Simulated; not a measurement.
# How many bands does the GW gap of SrZrS3 (Pnma) need?, part 2 of 2

How do accuracy and time trade against each other in G0W0 on SrZrS3 (Pnma)?

G0W0 on LDA, plane waves, PAW. Known limits of the many-body steps: not at the basis limit; no spin-orbit coupling; coarse k mesh.

So far. Step 4 (1392 empty bands, screening to 120 eV): Against the run with 2×2×2 mesh, 647 empty bands, screening to 72 eV, the gap moves by +0.09 eV. Step 5 (Changing the frequency model: 2×2×2 mesh, 647 empty …): Against the run with 2×2×2 mesh, 647 empty bands, screening to 72 eV, the gap moves by +0.03 eV.

### 6. Changing the files: 2×2×2 mesh, 647 empty bands, screening to 72 eV, hard PAW files

Other atomic data (hard PAW) test the pseudisation: the cutoff goes from 420 to 510 eV, with the same valence electrons.

Contents of input.yaml:

```yaml
crystal:
  lattice:
    - [7.103, 0.0, 0.0]
    - [0.0, 9.758, 0.0]
    - [0.0, 0.0, 6.731]
  atoms:
    - { symbol: Sr, position: [0.0807734356, 0.25, 0.4749539902] }
    - { symbol: Sr, position: [0.4192265644, 0.75, 0.9749539902] }
    - { symbol: Sr, position: [0.5807734356, 0.25, 0.0250460098] }
    - { symbol: Sr, position: [0.9192265644, 0.75, 0.5250460098] }
    - { symbol: Zr, position: [0.0, 0.0, 0.0] }
    - { symbol: Zr, position: [0.5, 0.0, 0.5] }
    - { symbol: Zr, position: [0.5, 0.5, 0.5] }
    - { symbol: Zr, position: [0.0, 0.5, 0.0] }
    - { symbol: S, position: [0.5196191021, 0.75, 0.4027317495] }
    - { symbol: S, position: [0.9803808979, 0.25, 0.9027317495] }
    - { symbol: S, position: [0.0196191021, 0.75, 0.0972682505] }
    - { symbol: S, position: [0.4803808979, 0.25, 0.5972682505] }
    - { symbol: S, position: [0.3026785103, 0.0502321861, 0.1933251805] }
    - { symbol: S, position: [0.1973214897, 0.9497678139, 0.6933251805] }
    - { symbol: S, position: [0.8026785103, 0.4497678139, 0.3066748195] }
    - { symbol: S, position: [0.6973214897, 0.5502321861, 0.8066748195] }
    - { symbol: S, position: [0.3026785103, 0.4497678139, 0.1933251805] }
    - { symbol: S, position: [0.1973214897, 0.5502321861, 0.6933251805] }
    - { symbol: S, position: [0.8026785103, 0.0502321861, 0.3066748195] }
    - { symbol: S, position: [0.6973214897, 0.9497678139, 0.8066748195] }
kpoints:
  mp_grid: { grid: [2, 2, 2] }
hamiltonian:
  xc: lda
  pseudopotentials: { kind: paw, source: dft }
scf:
  occupations: { method: fixed }
gw:
  n_empty_bands: 647
  ecut_chi: 72
  qp_bands: [v2, c2]
  qp_kpoints: band_edges
  screening: { model: contour_deformation }
```

Launch:

```
dft run input.yaml --threads 32 --pin off --max-ram 129024MiB --backend cuda --events-out ev --progress --plain --runs-dir out --devices 1 --max-vram 157GiB  # rebuilt from the run's record
```

Numbers of over 12 decimals in the logs are rounded to 6 here.

The program printed:

```text
GPUs: using 1 of 1 available (devices: 1).
[...]
GPU FFT provider: cuFFT
GPU libraries: cuBLAS 13.8.1, cuFFT 12.4.0, cuSOLVER 12.3.2
[...]
Crystal: 20 atoms, lattice volume = 466.533 Å³
Basis set: ecut = 510 eV, 12169 PW (Γ)
Bands: 100, of which v1, the nominal top of the filled ones, is band 80 counted from 1 (79 counted from 0)
Symmetry: 8 space group operations
[...]
k-points: 8
[...]
1    82      9.0936    -9.4862    -4.8271   -15.0861  0.7284     9.8946     9.8664  root
[...]
7    79      6.4871   -17.4477     2.4131   -14.9051  0.7143     6.3570     6.3576  root
     7    80      6.4871   -17.4477     2.4131   -14.9051  0.7143     6.3570     6.3576  root
     7    81      9.0065   -10.5334    -4.4948   -15.7831  0.7242     9.7852     9.7614  root
     7    82      9.0065   -10.5334    -4.4948   -15.7831  0.7242     9.7852     9.7614  root
[key lines of the parts left out:]
SCF converged after 9 iterations
Free energy (F): -40562.832450 eV
Fermi energy:    7.003198 eV
```

It took 12 s on 1 × NVIDIA GB200 with 32 threads of Arm Neoverse V2, shared host; peak memory 3.5 GiB; 40 s of CPU time.

Numbers from this step:

| Item | Value |
| --- | --- |
| bands summed | 727 |
| RPA ε∞ on this mesh (eigenvalues) | 12.20, 12.85, 15.07 |
| plane waves in the screening matrix | 649 |
| G0W0 gap on the mesh | 1.930 eV |
| k of the valence top | 0, 0, 0 |
| k of the conduction bottom | 0, 0, 0 |
| starting gap on the mesh | 1.052 eV |
| least direct G0W0 gap on the computed points | 1.930 eV |

Against the run with 2×2×2 mesh, 647 empty bands, screening to 72 eV, the gap moves by −0.002 eV.

### 7. Side by side

Times are wall times on 1 × NVIDIA GB200 with 32 threads of Arm Neoverse V2, shared host, good to a factor of about two.

```csv
mesh,files,frequency,bands summed,cutoff (eV),start (eV),G0W0 (eV),time,host memory (GiB)
2×2×2,default PAW,contour deformation,308,36,1.050,1.981,4.7 s,1.9
2×2×2,default PAW,contour deformation,727,72,1.050,1.932,9.5 s,3.2
2×2×2,default PAW,contour deformation,1472,120,1.050,2.021,25 s,5.9
2×2×2,default PAW,plasmon pole,727,72,1.050,1.962,9.1 s,3.0
2×2×2,hard PAW,contour deformation,727,72,1.052,1.930,12 s,3.5
```

How the two edges are built up, in eV (the quasiparticle level is the starting level plus Σx plus Σc less Vxc):

| run | edge | start | Σx | Σc | Vxc | Z | QP |
| --- | --- | --- | --- | --- | --- | --- | --- |
| 308 bands | valence top | 6.99 | -18.13 | 2.56 | -15.87 | 0.74 | 7.29 |
| 308 bands | conduction bottom | 8.04 | -9.72 | -4.02 | -14.97 | 0.75 | 9.27 |
| 727 bands | valence top | 6.99 | -18.13 | 2.17 | -15.87 | 0.73 | 6.90 |
| 727 bands | conduction bottom | 8.04 | -9.72 | -4.46 | -14.97 | 0.74 | 8.83 |
| 1472 bands | valence top | 6.99 | -18.13 | 1.91 | -15.87 | 0.73 | 6.64 |
| 1472 bands | conduction bottom | 8.04 | -9.72 | -4.63 | -14.97 | 0.74 | 8.66 |

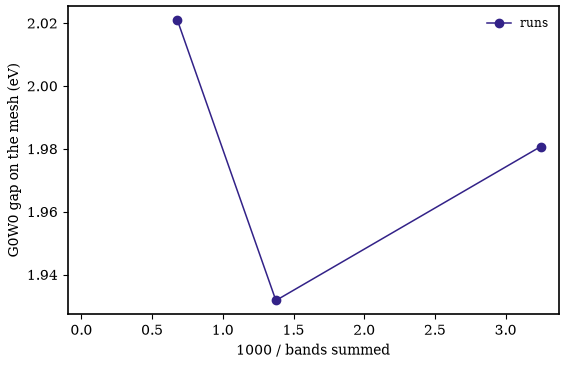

The gap against one over the number of bands.

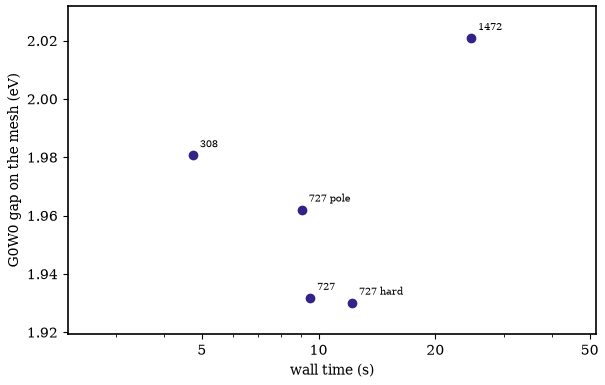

Result against wall time.

### 8. Results

| Property | Result |
| --- | --- |
| 308 bands, 36 eV | 1.981 eV |
| 727 bands, 72 eV | 1.932 eV |
| 1472 bands, 120 eV | 2.021 eV |
| mesh and start | 2×2×2, LDA |

**Reading.** From 308 to 1472 bands the gap moves by +0.04 eV while the time grows 5.2-fold. Σc changes by −0.65 eV at the valence top and −0.61 eV at the conduction bottom, so the levels themselves move more than the gap between them. The gap turns back along the series, so no limit is drawn from it. The plasmon-pole model gives +0.03 eV against contour deformation, 3 % of the correction, and saved no time in this program. Hard PAW files move the gap by −0.002 eV at equal bands and cutoff, +0.002 eV of it in the start. The 2×2×2 mesh is coarse for this cell (its supercell is 13 Å along the shortest edge). The RPA ε∞ on it, from the LDA start, is 12.21, 12.86 and 15.08; such meshes misread the long-range screening, most where the gap is narrow. The many-body steps are scalar-relativistic: spin-orbit coupling is not in them.

[Paths, hosts, dates, memory and timing lines, banners, echoed tables and standing remarks are left out of the program output.]

[Logs are printed without paths, hosts, clocks, repeated set-up lines and the standing remarks that a program may print on its own settings, such as how far it seeks lower states.]

[Runs of the session that timed out or met a known fault of the program may be left out.]

[Cells called generated may have been cut or substituted from an entry of the Crystallography Open Database or the Materials Project.]

[Hosts, paths, dates, database ids (printed as entryN), source tags and the programs' standing remarks are cut or masked in the printed files.]
